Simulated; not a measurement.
**Run report: C2H8SSi, molecular dynamics (part 1 of 2)**

The run: molecular dynamics of C2H8SSi. Method and program: RKS revPBE-d3bjatm/6-31G*.

The geometry comes from this level: PBE0-D4/def2-TZVP. Figures and captions count atoms from 1; the log counts them from 0 in places.

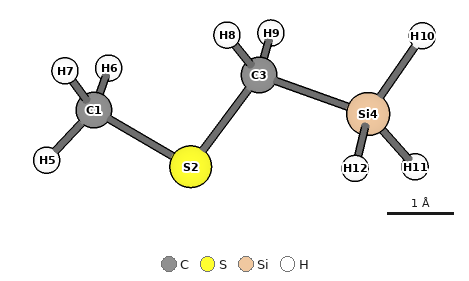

Fig. 1: The structure as given in the input (ball-and-stick view, seen at a tilt; atoms are numbered from 1 in the order of the input). Bond lengths as drawn: C–H 1.09 to 1.10 Å, C–S 1.80 Å, C–Si 1.88 Å and H–Si 1.48 to 1.49 Å.

### Input
```yaml
crystal:
  periodic: [false, false, false]
  atoms:
    - {symbol: C, position_ang: [-0.347235, 2.248573, 0.434875]}
    - {symbol: S, position_ang: [0.546135, 0.744947, 0.846363]}
    - {symbol: C, position_ang: [-0.183032, -0.399011, -0.329405]}
    - {symbol: Si, position_ang: [0.578713, -2.111205, -0.152230]}
    - {symbol: H, position_ang: [0.018666, 3.031260, 1.100856]}
    - {symbol: H, position_ang: [-1.420084, 2.123773, 0.593217]}
    - {symbol: H, position_ang: [-0.158293, 2.547351, -0.597935]}
    - {symbol: H, position_ang: [-0.018847, -0.047775, -1.353683]}
    - {symbol: H, position_ang: [-1.263166, -0.476535, -0.165950]}
    - {symbol: H, position_ang: [-0.064062, -3.019678, -1.139044]}
    - {symbol: H, position_ang: [0.349785, -2.639809, 1.216488]}
    - {symbol: H, position_ang: [2.038419, -2.056991, -0.419654]}
basis:
  gaussian: {orbitals: "6-31G*"}
hamiltonian: {xc: {name: revPBE}, dispersion: d3bjatm}
md: {timestep: 0.5 fs, n_steps: 30, ensemble: nvt_nose_hoover, temperature: 300, initial_velocities: maxwell_boltzmann, seed: 791}
```

Command:
```bash
dft run in.yaml --threads 4 --pin off --events-out ev --progress --plain --max-ram 10444MiB
```

### Output
```
Functional definition: revPBE
  name "revPBE"
  cite "Zhang & Yang, Phys. Rev. Lett. 80, 890 (1998) doi:10.1103/PhysRevLett.80.890"
  cite "Perdew, Burke & Ernzerhof, Phys. Rev. Lett. 77, 3865 (1996) doi:10.1103/PhysRevLett.77.3865"
  parameter kappa = 1.245
  parameter beta = 0.06672455060314922
  exchange = pbe_x(kappa = kappa, mu = beta*pi^2/3)
  correlation = pbe_c(beta = beta)
1110 factors; their error is unknown
mean field evaluation 1: about -20904.7860 eV, gradient 5.5e1 eV
mean field evaluation 2: about -20894.6561 eV, gradient 7.9e1 eV
mean field evaluation 4: about -20911.9916 eV, gradient 3.8e0 eV
mean field evaluation 8: about -20912.0285 eV, gradient 3.0e-1 eV
mean field evaluation 16: about -20911.9436 eV, gradient 1.5e-4 eV
mean field -20911.94360145 eV, -768.4997527288 hartree, gradient 4.3e-5 eV, S^2 0.000000; 0 other end points of the search recorded, 0 dependent functions left out
the calculation of the forces begins
reference -20911.94364249 eV, -768.4997542370 hartree; 25, 25 occupied and 59, 59 virtual orbitals, 1110 factors
md step     0: t =     0.00 fs  T =   300.0 K  F+E_penalty+E_count = -20912.60808981 eV  E_kin = 0.387780 eV  conserved = -20912.22030981 eV  (27 SCF iters)
these checks for a lower state are left out or cut short: starts, cluster_reference, orbital_swaps, neighbouring_geometries, increment
1110 factors; their error is unknown
mean field -20911.91539248 eV, -768.4987160682 hartree, gradient 1.1e-5 eV, S^2 0.000000; 0 other end points of the search recorded, 0 dependent functions left out
the calculation of the forces begins
reference -20911.91543353 eV, -768.4987175770 hartree; 25, 25 occupied and 59, 59 virtual orbitals, 1110 factors
md step     1: t =     0.50 fs  T =   279.0 K  F+E_penalty+E_count = -20912.58052774 eV  E_kin = 0.360575 eV  conserved = -20912.21995322 eV  (28 SCF iters)
[... from here on the SCF iterations and repeated set-up lines of each step are left out, up to the last step ...]
md step     2: t =     1.00 fs  T =   246.2 K  F+E_penalty+E_count = -20912.53738519 eV  E_kin = 0.318178 eV  conserved = -20912.21920909 eV  (30 SCF iters)
md step     3: t =     1.50 fs  T =   210.6 K  F+E_penalty+E_count = -20912.49057592 eV  E_kin = 0.272255 eV  conserved = -20912.21832608 eV  (29 SCF iters)
md step     4: t =     2.00 fs  T =   182.7 K  F+E_penalty+E_count = -20912.45385306 eV  E_kin = 0.236164 eV  conserved = -20912.21770106 eV  (29 SCF iters)
md step     5: t =     2.50 fs  T =   169.6 K  F+E_penalty+E_count = -20912.43685464 eV  E_kin = 0.219243 eV  conserved = -20912.21763520 eV  (28 SCF iters)
md step     6: t =     3.00 fs  T =   172.2 K  F+E_penalty+E_count = -20912.44066463 eV  E_kin = 0.222590 eV  conserved = -20912.21811304 eV  (30 SCF iters)
md step     7: t =     3.50 fs  T =   185.1 K  F+E_penalty+E_count = -20912.45800787 eV  E_kin = 0.239236 eV  conserved = -20912.21883118 eV  (30 SCF iters)
md step     8: t =     4.00 fs  T =   199.9 K  F+E_penalty+E_count = -20912.47769536 eV  E_kin = 0.258345 eV  conserved = -20912.21943630 eV  (30 SCF iters)
md step     9: t =     4.50 fs  T =   209.1 K  F+E_penalty+E_count = -20912.48995550 eV  E_kin = 0.270346 eV  conserved = -20912.21972898 eV  (30 SCF iters)
md step    10: t =     5.00 fs  T =   209.0 K  F+E_penalty+E_count = -20912.48963809 eV  E_kin = 0.270099 eV  conserved = -20912.21969633 eV  (30 SCF iters)
md step    11: t =     5.50 fs  T =   199.1 K  F+E_penalty+E_count = -20912.47663797 eV  E_kin = 0.257403 eV  conserved = -20912.21943365 eV  (30 SCF iters)
md step    12: t =     6.00 fs  T =   182.4 K  F+E_penalty+E_count = -20912.45457070 eV  E_kin = 0.235750 eV  conserved = -20912.21906204 eV  (30 SCF iters)
md step    13: t =     6.50 fs  T =   162.9 K  F+E_penalty+E_count = -20912.42893526 eV  E_kin = 0.210536 eV  conserved = -20912.21868336 eV  (30 SCF iters)
md step    14: t =     7.00 fs  T =   145.0 K  F+E_penalty+E_count = -20912.40548410 eV  E_kin = 0.187441 eV  conserved = -20912.21837059 eV  (30 SCF iters)
md step    15: t =     7.50 fs  T =   132.5 K  F+E_penalty+E_count = -20912.38901646 eV  E_kin = 0.171216 eV  conserved = -20912.21817163 eV  (30 SCF iters)
md step    16: t =     8.00 fs  T =   127.6 K  F+E_penalty+E_count = -20912.38257429 eV  E_kin = 0.164876 eV  conserved = -20912.21811451 eV  (30 SCF iters)
md step    17: t =     8.50 fs  T =   130.9 K  F+E_penalty+E_count = -20912.38697271 eV  E_kin = 0.169229 eV  conserved = -20912.21820995 eV  (30 SCF iters)
md step    18: t =     9.00 fs  T =   141.4 K  F+E_penalty+E_count = -20912.40063832 eV  E_kin = 0.182713 eV  conserved = -20912.21844907 eV  (28 SCF iters)
md step    19: t =     9.50 fs  T =   156.0 K  F+E_penalty+E_count = -20912.41980138 eV  E_kin = 0.201599 eV  conserved = -20912.21879338 eV  (29 SCF iters)
md step    20: t =    10.00 fs  T =   170.7 K  F+E_penalty+E_count = -20912.43916470 eV  E_kin = 0.220669 eV  conserved = -20912.21916663 eV  (29 SCF iters)
md step    21: t =    10.50 fs  T =   181.4 K  F+E_penalty+E_count = -20912.45317010 eV  E_kin = 0.234482 eV  conserved = -20912.21945030 eV  (29 SCF iters)
md step    22: t =    11.00 fs  T =   185.1 K  F+E_penalty+E_count = -20912.45786865 eV  E_kin = 0.239225 eV  conserved = -20912.21950480 eV  (30 SCF iters)
md step    23: t =    11.50 fs  T =   181.6 K  F+E_penalty+E_count = -20912.45301333 eV  E_kin = 0.234746 eV  conserved = -20912.21923291 eV  (29 SCF iters)
md step    24: t =    12.00 fs  T =   174.7 K  F+E_penalty+E_count = -20912.44337239 eV  E_kin = 0.225764 eV  conserved = -20912.21867920 eV  (30 SCF iters)
md step    25: t =    12.50 fs  T =   170.9 K  F+E_penalty+E_count = -20912.43782401 eV  E_kin = 0.220911 eV  conserved = -20912.21809120 eV  (29 SCF iters)
md step    26: t =    13.00 fs  T =   177.1 K  F+E_penalty+E_count = -20912.44547949 eV  E_kin = 0.228941 eV  conserved = -20912.21782938 eV  (29 SCF iters)
md step    27: t =    13.50 fs  T =   196.2 K  F+E_penalty+E_count = -20912.47030781 eV  E_kin = 0.253604 eV  conserved = -20912.21812106 eV  (29 SCF iters)
md step    28: t =    14.00 fs  T =   224.8 K  F+E_penalty+E_count = -20912.50783968 eV  E_kin = 0.290541 eV  conserved = -20912.21886247 eV  (31 SCF iters)
md step    29: t =    14.50 fs  T =   254.3 K  F+E_penalty+E_count = -20912.54670430 eV  E_kin = 0.328749 eV  conserved = -20912.21968966 eV  (30 SCF iters)
these checks for a lower state are left out or cut short: starts, cluster_reference, orbital_swaps, neighbouring_geometries, increment
1110 factors; their error is unknown
mean field -20911.92185274 eV, -768.4989534785 hartree, gradient 1.3e-5 eV, S^2 0.000000; 0 other end points of the search recorded, 0 dependent functions left out
the calculation of the forces begins
reference -20911.92189414 eV, -768.4989549997 hartree; 25, 25 occupied and 59, 59 virtual orbitals, 1110 factors
1110 factors; their error is unknown
mean field evaluation 256: about -20912.0073 eV, gradient 3.3e-1 eV
mean field -20911.92185274 eV, -768.4989534785 hartree, gradient 1.6e-5 eV, S^2 0.000000; 1 other end points of the search recorded, 0 dependent functions left out
the calculation of the forces begins
reference -20911.92189414 eV, -768.4989549997 hartree; 25, 25 occupied and 59, 59 virtual orbitals, 1110 factors
md step    30: t =    15.00 fs  T =   275.2 K  F+E_penalty+E_count = -20912.57402616 eV  E_kin = 0.355715 eV  conserved = -20912.22023737 eV  (28 SCF iters)
```

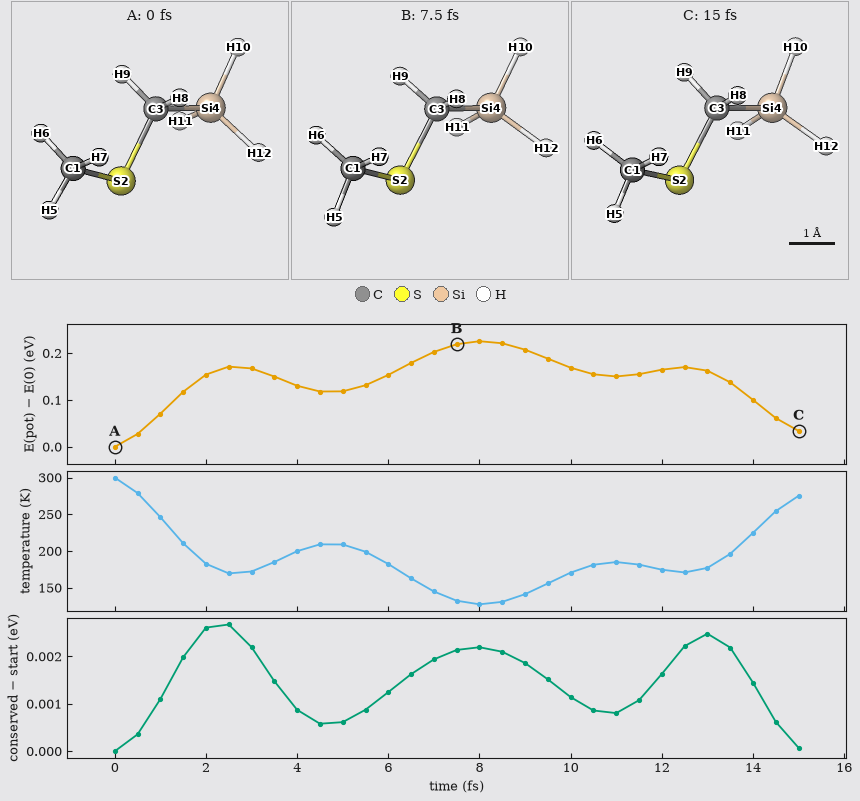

Fig. 2: Frames of the molecular dynamics (ball-and-stick, seen at an oblique angle) above the curves, on which the letters mark them. The trajectory kept here has 31 frames over 15 fs. The temperature starts at 300 K, ranges from 128 to 300 K and averages 180 K over the second half. The potential energy ends 0.034 eV above its first value. The conserved quantity stays within 0.0027 eV. After an unweighted best fit of the last frame on the first, the root-mean-square displacement is 0.12 Å, and H6 has moved furthest (0.20 Å).

```
Total energy: -20912.57406756 eV, -768.5229219310 hartree
Atom 0 at    -0.329822     2.304735     0.432585 Å, force     0.096363    -0.074700    -0.533216 eV/Å
Atom 1 at     0.517817     0.740024     0.868950 Å, force     0.004720     0.198660    -0.039931 eV/Å
Atom 2 at    -0.187324    -0.396103    -0.364462 Å, force    -0.324825    -0.437207    -0.114167 eV/Å
Atom 3 at     0.600157    -2.136769    -0.162750 Å, force     0.128327     0.307556    -0.060270 eV/Å
Atom 4 at     0.159492     3.067999     1.016109 Å, force     0.475756     0.600663     0.509618 eV/Å
Atom 5 at    -1.390217     2.344945     0.711252 Å, force    -0.247806    -0.304638    -0.140198 eV/Å
Atom 6 at    -0.176131     2.582861    -0.634287 Å, force    -0.174613    -0.260178     0.240254 eV/Å
Atom 7 at    -0.103151    -0.002189    -1.391387 Å, force     0.204428     0.029395    -0.034535 eV/Å
Atom 8 at    -1.267621    -0.548847    -0.175287 Å, force    -0.037430     0.083697     0.037043 eV/Å
Atom 9 at    -0.119621    -3.161113    -0.969209 Å, force    -0.254853    -0.079437    -0.083969 eV/Å
Atom 10 at     0.496992    -2.443350     1.287521 Å, force     0.011492    -0.204246     0.202910 eV/Å
Atom 11 at     2.029520    -2.213725    -0.590697 Å, force     0.118440     0.140435     0.016460 eV/Å
Dipole moment:    -0.280148     0.177929    -0.248698 e Å
```

### Trajectory as extended XYZ (Å, eV, eV/Å), 31 frames, from step=0 to step=30
```
12
Properties=species:S:1:pos:R:3:forces:R:3 step=0 time_fs=0.0 energy=-20912.60809 temperature=300.0
C    -0.3472    2.2486    0.4349   -0.1132   0.1666  -0.0606
S     0.5461    0.7449    0.8464    0.6867  -0.1382   0.6766
C    -0.1830   -0.3990   -0.3294   -0.1353  -0.0693  -0.1660
Si    0.5787   -2.1112   -0.1522    0.0882  -0.2051   0.0179
H     0.0187    3.0313    1.1009    0.1046   0.2966   0.2160
H    -1.4201    2.1238    0.5932   -0.4072   0.0020   0.0403
H    -0.1583    2.5474   -0.5979    0.0359   0.1512  -0.3785
H    -0.0188   -0.0478   -1.3537    0.0151   0.1028  -0.3698
H    -1.2632   -0.4765   -0.1659   -0.3822  -0.0340   0.0097
H    -0.0641   -3.0197   -1.1390   -0.1090  -0.1715  -0.1737
H     0.3498   -2.6398    1.2165   -0.0348  -0.0998   0.2324
H     2.0384   -2.0570   -0.4197    0.2511  -0.0014  -0.0444
12
Properties=species:S:1:pos:R:3:forces:R:3 step=1 time_fs=0.5 energy=-20912.58053 temperature=279.0
C    -0.3467    2.2504    0.4360   -0.1973  -0.2910  -0.6200
S     0.5444    0.7448    0.8463    0.7162  -0.1428   0.7080
C    -0.1817   -0.3996   -0.3298   -0.0999  -0.0607  -0.0679
Si    0.5796   -2.1114   -0.1523   -0.2208  -0.2302  -0.0448
H     0.0268    3.0114    1.0911    0.3173   0.8282   0.6301
H    -1.4175    2.1329    0.5941   -0.4989  -0.0160   0.0698
H    -0.1584    2.5478   -0.6017    0.0165   0.1181  -0.2506
H    -0.0207   -0.0388   -1.3472    0.0239   0.1088  -0.4958
H    -1.2581   -0.4720   -0.1583   -0.4732  -0.0692  -0.0082
H    -0.0601   -3.0272   -1.1384   -0.1187  -0.1398  -0.1302
H     0.3556   -2.6286    1.2168   -0.0530  -0.1364   0.3046
H     2.0206   -2.0685   -0.4263    0.5878   0.0309  -0.0949
12
Properties=species:S:1:pos:R:3:forces:R:3 step=2 time_fs=1.0 energy=-20912.53738 temperature=246.2
C    -0.3462    2.2521    0.4369   -0.3183  -0.7190  -1.1635
S     0.5428    0.7447    0.8464    0.7413  -0.1459   0.7356
C    -0.1804   -0.4002   -0.3303   -0.0920  -0.0434  -0.0007
Si    0.5806   -2.1117   -0.1525   -0.5309  -0.2626  -0.0979
H     0.0356    2.9936    1.0829    0.5301   1.3232   1.0193
H    -1.4161    2.1420    0.5952   -0.5492  -0.0262   0.0947
H    -0.1584    2.5485   -0.6061   -0.0050   0.0821  -0.1075
H    -0.0224   -0.0296   -1.3419    0.0258   0.1030  -0.5828
H    -1.2542   -0.4676   -0.1506   -0.5266  -0.1010  -0.0315
H    -0.0565   -3.0350   -1.1380   -0.1249  -0.1024  -0.0808
H     0.3612   -2.6177    1.2178   -0.0678  -0.1669   0.3629
H     2.0042   -2.0799   -0.4331    0.9175   0.0591  -0.1477
12
Properties=species:S:1:pos:R:3:forces:R:3 step=3 time_fs=1.5 energy=-20912.49058 temperature=210.6
C    -0.3458    2.2537    0.4377   -0.4436  -1.0471  -1.6117
S     0.5412    0.7446    0.8465    0.7620  -0.1473   0.7591
C    -0.1791   -0.4008   -0.3307   -0.1152  -0.0136   0.0294
Si    0.5814   -2.1120   -0.1526   -0.8182  -0.3013  -0.1402
H     0.0458    2.9789    1.0771    0.7023   1.7073   1.3185
H    -1.4160    2.1511    0.5966   -0.5529  -0.0289   0.1141
H    -0.1585    2.5494   -0.6108   -0.0260   0.0470   0.0369
H    -0.0241   -0.0202   -1.3380    0.0198   0.0816  -0.6227
H    -1.2516   -0.4635   -0.1430   -0.5375  -0.1294  -0.0615
H    -0.0531   -3.0431   -1.1378   -0.1284  -0.0609  -0.0274
H     0.3667   -2.6072    1.2197   -0.0785  -0.1899   0.4036
H     1.9900   -2.0911   -0.4403    1.2163   0.0826  -0.1981
12
Properties=species:S:1:pos:R:3:forces:R:3 step=4 time_fs=2.0 energy=-20912.45385 temperature=182.7
C    -0.3454    2.2551    0.4381   -0.5321  -1.2098  -1.8900
S     0.5397    0.7444    0.8466    0.7783  -0.1466   0.7784
C    -0.1778   -0.4014   -0.3312   -0.1694   0.0308   0.0205
Si    0.5822   -2.1123   -0.1527   -1.0564  -0.3453  -0.1727
H     0.0576    2.9684    1.0745    0.7900   1.9131   1.4662
H    -1.4173    2.1601    0.5982   -0.5101  -0.0254   0.1275
H    -0.1586    2.5504   -0.6154   -0.0442   0.0158   0.1701
H    -0.0258   -0.0105   -1.3356    0.0064   0.0424  -0.6130
H    -1.2503   -0.4597   -0.1356   -0.5060  -0.1544  -0.0985
H    -0.0501   -3.0514   -1.1377   -0.1301  -0.0170   0.0279
H     0.3720   -2.5972    1.2225   -0.0848  -0.2050   0.4239
H     1.9787   -2.1022   -0.4480    1.4584   0.1013  -0.2403
12
Properties=species:S:1:pos:R:3:forces:R:3 step=5 time_fs=2.5 energy=-20912.43685 temperature=169.6
C    -0.3452    2.2562    0.4381   -0.5493  -1.1727  -1.9535
S     0.5382    0.7443    0.8468    0.7901  -0.1431   0.7937
C    -0.1766   -0.4020   -0.3316   -0.2512   0.0902  -0.0248
Si    0.5829   -2.1126   -0.1529   -1.2212  -0.3938  -0.1977
H     0.0713    2.9623    1.0753    0.7614   1.9053   1.4267
H    -1.4197    2.1690    0.6001   -0.4255  -0.0176   0.1351
H    -0.1588    2.5515   -0.6195   -0.0580  -0.0095   0.2823
H    -0.0274   -0.0008   -1.3346   -0.0133  -0.0142  -0.5565
H    -1.2501   -0.4562   -0.1284   -0.4364  -0.1763  -0.1419
H    -0.0474   -3.0597   -1.1375   -0.1306   0.0276   0.0828
H     0.3771   -2.5876    1.2264   -0.0864  -0.2120   0.4221
H     1.9708   -2.1130   -0.4563    1.6203   0.1160  -0.2682
12
Properties=species:S:1:pos:R:3:forces:R:3 step=6 time_fs=3.0 energy=-20912.44066 temperature=172.2
C    -0.3451    2.2571    0.4378   -0.4830  -0.9480  -1.8031
S     0.5368    0.7441    0.8471    0.7975  -0.1364   0.8048
C    -0.1754   -0.4026   -0.3320   -0.3542   0.1625  -0.0998
Si    0.5835   -2.1129   -0.1530   -1.2948  -0.4460  -0.2182
H     0.0868    2.9609    1.0796    0.6113   1.6960   1.2069
H    -1.4232    2.1779    0.6023   -0.3071  -0.0077   0.1370
H    -0.1592    2.5525   -0.6230   -0.0665  -0.0275   0.3667
H    -0.0291    0.0090   -1.3350   -0.0373  -0.0859  -0.4614
H    -1.2510   -0.4532   -0.1215   -0.3368  -0.1954  -0.1901
H    -0.0450   -3.0679   -1.1372   -0.1306   0.0712   0.1356
H     0.3819   -2.5786    1.2312   -0.0834  -0.2111   0.3981
H     1.9669   -2.1236   -0.4652    1.6850   0.1283  -0.2766
12
Properties=species:S:1:pos:R:3:forces:R:3 step=7 time_fs=3.5 energy=-20912.45801 temperature=185.1
C    -0.3450    2.2578    0.4371   -0.3468  -0.5890  -1.4819
S     0.5354    0.7439    0.8474    0.8006  -0.1258   0.8121
C    -0.1742   -0.4032   -0.3325   -0.4704   0.2439  -0.1950
Si    0.5840   -2.1133   -0.1532   -1.2697  -0.5013  -0.2368
H     0.1038    2.9635    1.0868    0.3628   1.3391   0.8527
H    -1.4274    2.1867    0.6049   -0.1656   0.0021   0.1340
H    -0.1597    2.5535   -0.6256   -0.0690  -0.0374   0.4194
H    -0.0309    0.0185   -1.3365   -0.0631  -0.1683  -0.3391
H    -1.2527   -0.4506   -0.1151   -0.2179  -0.2121  -0.2408
H    -0.0429   -3.0759   -1.1365   -0.1307   0.1124   0.1846
H     0.3866   -2.5700    1.2370   -0.0764  -0.2033   0.3530
H     1.9670   -2.1338   -0.4747    1.6461   0.1398  -0.2622
12
Properties=species:S:1:pos:R:3:forces:R:3 step=8 time_fs=4.0 energy=-20912.47770 temperature=199.9
C    -0.3451    2.2584    0.4361   -0.1709  -0.1676  -1.0550
S     0.5341    0.7438    0.8478    0.7996  -0.1111   0.8157
C    -0.1732   -0.4037   -0.3330   -0.5908   0.3291  -0.3000
Si    0.5844   -2.1138   -0.1534   -1.1500  -0.5583  -0.2550
H     0.1216    2.9693    1.0960    0.0573   0.9074   0.4297
H    -1.4320    2.1956    0.6077   -0.0125   0.0098   0.1268
H    -0.1604    2.5544   -0.6272   -0.0656  -0.0392   0.4389
H    -0.0328    0.0276   -1.3388   -0.0881  -0.2558  -0.2028
H    -1.2550   -0.4485   -0.1093   -0.0910  -0.2267  -0.2912
H    -0.0411   -3.0837   -1.1353   -0.1312   0.1499   0.2282
H     0.3911   -2.5620    1.2437   -0.0660  -0.1897   0.2894
H     1.9710   -2.1437   -0.4849    1.5090   0.1522  -0.2248
12
Properties=species:S:1:pos:R:3:forces:R:3 step=9 time_fs=4.5 energy=-20912.48996 temperature=209.1
C    -0.3451    2.2590    0.4348    0.0119   0.2508  -0.5868
S     0.5329    0.7436    0.8482    0.7946  -0.0925   0.8157
C    -0.1723   -0.4041   -0.3335   -0.7069   0.4122  -0.4046
Si    0.5847   -2.1143   -0.1537   -0.9504  -0.6152  -0.2725
H     0.1396    2.9773    1.1062   -0.2610   0.4680   0.0004
H    -1.4367    2.2045    0.6109    0.1409   0.0142   0.1165
H    -0.1613    2.5552   -0.6278   -0.0564  -0.0329   0.4254
H    -0.0349    0.0361   -1.3415   -0.1100  -0.3424  -0.0653
H    -1.2574   -0.4470   -0.1042    0.0330  -0.2394  -0.3384
H    -0.0396   -3.0911   -1.1336   -0.1326   0.1824   0.2653
H     0.3955   -2.5544    1.2511   -0.0529  -0.1718   0.2109
H     1.9786   -2.1533   -0.4957    1.2898   0.1667  -0.1667
```

Time and hardware: the run behind this (12 atoms in its input) took 27 s of wall time on 4 threads of Arm Neoverse V2. The host was shared with other jobs. The program was a development build.
